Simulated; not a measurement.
## Predicting a coupling of MnO (Manganosite) from a short series in U

How does one exchange coupling of MnO (Manganosite) follow the Hubbard U? One row of the series is withheld as a test of the fit.

Calculated with an electronic-structure code; PBE with U = 3.2 eV on Mn d; plane-wave spin-polarised DFT, collinear, default PAW files, exchange couplings from one run's states.

In doubt: couplings from runs with rigid moments are approximate, which bears on exchange couplings and what follows from them.

## (1) Starting point

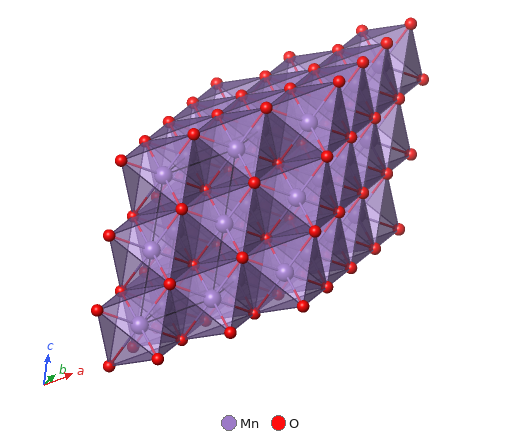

The starting structure, seen slightly off an axis (manganese light purple, oxygen red). 2×3×1 cells are drawn. Some periodic images of atoms are drawn too.

Structure file:

```cif
data_structure
_symmetry_space_group_name_H-M 'Fm-3m'
_symmetry_Int_Tables_number 225
_cell_length_a 4.4460
_cell_length_b 4.4460
_cell_length_c 4.4460
_cell_angle_alpha 90.000
_cell_angle_beta 90.000
_cell_angle_gamma 90.000
_cell_volume 87.88
loop_
_atom_site_label
_atom_site_type_symbol
_atom_site_symmetry_multiplicity
_atom_site_Wyckoff_symbol
_atom_site_fract_x
_atom_site_fract_y
_atom_site_fract_z
_atom_site_occupancy
Mn1 Mn 4 a 0.00000 0.00000 0.00000 1
O1 O 4 b 0.00000 0.00000 0.50000 1
```

## (2) The reference run

File input.yaml:

```yaml
crystal:
  lattice:
    - [0.0, 2.223, 2.223]
    - [2.223, 0.0, 2.223]
    - [4.446, 4.446, 0.0]
  atoms:
    - { symbol: Mn, position: [0.0, 0.0, 0.0], spin: 4.2 }
    - { symbol: Mn, position: [0.0, 0.0, 0.5], spin: -4.2 }
    - { symbol: O, position: [0.5, 0.5, 0.25] }
    - { symbol: O, position: [0.5, 0.5, 0.75] }
magnetization:
  spin_polarized: true
kpoints:
  mp_grid: { grid: [10, 10, 5] }
  band_path:
    path:
      - [0.0, 0.0, 0.0]
      - [0.0, 0.0, -0.5]
      - [0.3125, 0.625, 0.125]
      - [0.3125, 0.6875, 0.5]
      - [0.5, 0.5, 0.5]
      - [0.0, 0.0, 0.0]
      - [0.34375, 0.6875, 0.6875]
    npoints: 11
hamiltonian:
  xc: pbe
  hubbard: { sites: [{ species: Mn, l: d, u_eff: 3.2 }] }
scf:
  occupations: { method: fermi_dirac, width: 0.02 }
  lower_state_search: "off"
output:
  write_bands: true
  eigenstates:
    nscf_kmesh: { grid: [14, 14, 7] }
    top_band: c42
    exchange_couplings: { magnetic: [{ species: Mn }], moments: rigid }
checkpoint:
  read: ground.run
```

The run is started by

```bash
dft run input.yaml --threads 2 --pin off --max-ram 5120MiB --backend cpu --events-out ev --progress --plain --runs-dir out
```

Numbers of over 12 decimals in the logs are rounded to 6 here.

The program printed:

```text
[...]
k-point 1 ↑: bands = [... 17 lower, 9.8176, 9.8337, 11.5519, 11.5519, 14.2316, 16.0405, 16.2531, 16.2531, ... 6 higher]
  k-point 2 ↑: bands = [... 17 lower, 9.4632, 9.7038, 11.8732, 11.8732, 15.3976, 15.8626, 16.2200, 16.2200, ... 6 higher]
  k-point 57 ↓: bands = [... 17 lower, 9.8237, 10.1095, 11.1626, 11.5541, 16.3291, 16.4468, 16.7227, 17.0918, ... 6 higher]
Occupation matrices written to <dir>
[key lines of the parts left out:]
SCF converged after 2 iterations
Magnetization: 0.0000 μB (21.0000 up, 21.0000 down)
Free energy (F): -8931.433890 eV
Fermi energy:    12.734822 eV
```

It took 43 s on 2 threads of Arm Neoverse V2, shared host; peak memory 0.79 GiB; 84 s of CPU time.

The state is antiferromagnetic, the couplings are taken by the formula for rigid moments, and E = −Σ J_ij e_i·e_j over ordered pairs of unit vectors. The series follows the Mn–Mn pairs at 3.14 Å that are the strongest in this run (other pairs at that distance have -4.20 to -4.20 meV and are not followed). The other runs read the same saved state with another U_eff and converge it again.

## (3) The series

| U (eV) | J (meV) | mean-field temperature (K) | largest moment (μB) | cheapest rotation on the mesh | gap |
| --- | --- | --- | --- | --- | --- |
| 0 | -7.263 | 360 | 4.06 | negative | open |
| 1.6 | ? | ? | ? | ? | ? |
| 2.8 | -4.593 | 207 | 4.20 | not negative | open |
| 3.2 | -4.334 | 191 | 4.21 | not negative | open |
| 4 | -3.881 | 162 | 4.24 | not negative | open |
| 5.2 | -3.337 | 124 | 4.27 | not negative | open |
| 6.4 | -2.917 | 93.9 | 4.29 | not negative | open |

The cheapest rotation is the lowest energy of a small turn of the moments; a negative one marks a state that is not the lowest by its couplings. Wanted: J at U = 1.6 eV.

## (4) The fit

As a first guess: antiferromagnetic exchange by virtual hops, direct or through an anion, goes as t²/(U + Δ) in its simplest form, with a hopping t and an offset Δ that U does not change. Then 1/|J| is a straight line in U: 1/|J| = a + b U.

| x = U | y = 1/\|J\| | x − x̄ | y − ȳ | fit |
| --- | --- | --- | --- | --- |
| 0 | 0.1377 | -3.6 | -0.110 | 0.1322 |
| 2.8 | 0.2177 | -0.800 | -0.0300 | 0.2220 |
| 3.2 | 0.2307 | -0.400 | -0.0170 | 0.2349 |
| 4 | 0.2577 | 0.400 | 0.00995 | 0.2605 |
| 5.2 | 0.2997 | 1.6 | 0.0520 | 0.2991 |
| 6.4 | 0.3428 | 2.80 | 0.0951 | 0.3376 |

With x̄ = 3.6 and ȳ = 0.2477, least squares gives b = Σ(x − x̄)(y − ȳ)/Σ(x − x̄)² = 0.03208 and a = ȳ − b x̄ = 0.1322. At x = 1.6 the line gives y = 0.1835, so J = -5.45 meV.

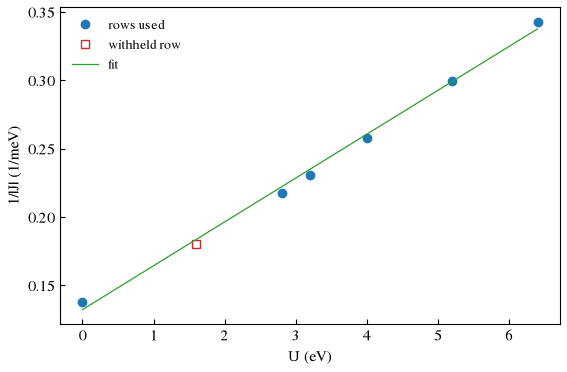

The straight-line fit, with the withheld run beside it.

## (5) Summary of results

| Quantity | Value |
| --- | --- |
| J predicted by the fit | -5.45 meV |
| J of the withheld run | -5.54 meV |
| mean-field temperature of the withheld run | 261 K |
| largest moment of the withheld run | 4.15 μB |
| its cheapest rotation and gap | not negative, open |

The fit predicts -5.45 meV, and the withheld run gave -5.54 meV: a miss of 1.6 %. The line holds the rows used within 5 % of J. No offset Δ is read from this fit. In 2 of the 7 runs the program gave no Tyablikov temperature (state not lowest and mean unsettled). At 0 and 1.6 another pair is stronger than the one followed. Where the cheapest rotation is negative the state is not the lowest by its own couplings, or nearly so, and the mean-field temperature can be that of another order; the fit is made on J alone.

To bear in mind: Couplings at rigid moments can miss size and sign. Temperatures are mean-field values for classical spins, which lie above the model's own transition. Against total energies, these couplings put the other orders at 34 meV («antiferro q=(0,1/2,1/2) +−», self-consistent 28) and 105 meV («ferro +», self-consistent 90) a magnetic atom above «antiferro q=(0,0,1/2) +−» (free energies at a smearing of 0.02 eV; pairs out to 9.4 Å, the last 1 Å of which moves the sums by up to 0.10 meV; q in fractions of the reciprocal vectors of the smallest cell). The cell is a database entry; whether it is the phase that this substance takes at low temperature was not checked, so the results belong to this structure alone. Left out of this account: 5 Monte Carlo runs that failed a check (kept pairs that miss the full mean field or do not join the spins in all directions, a cold end out of equilibrium, or a doubtful anisotropy). The program's own search for lower states was off in the run that this rests on.

[Logs and program files are shortened in this print: banners, set-up blocks, solver, clock and traceback lines can be left out without a mark of their own.]

[Logs are printed without paths, hosts, clocks, repeated set-up lines and the standing remarks that a program may print on its own settings, such as how far it seeks lower states.]

[Hosts, paths, dates, database ids (printed as entryN), source tags and the programs' standing remarks are cut or masked in the printed files.]

[Where a cell is said to come from a database of computed structures, the database is the Materials Project.]
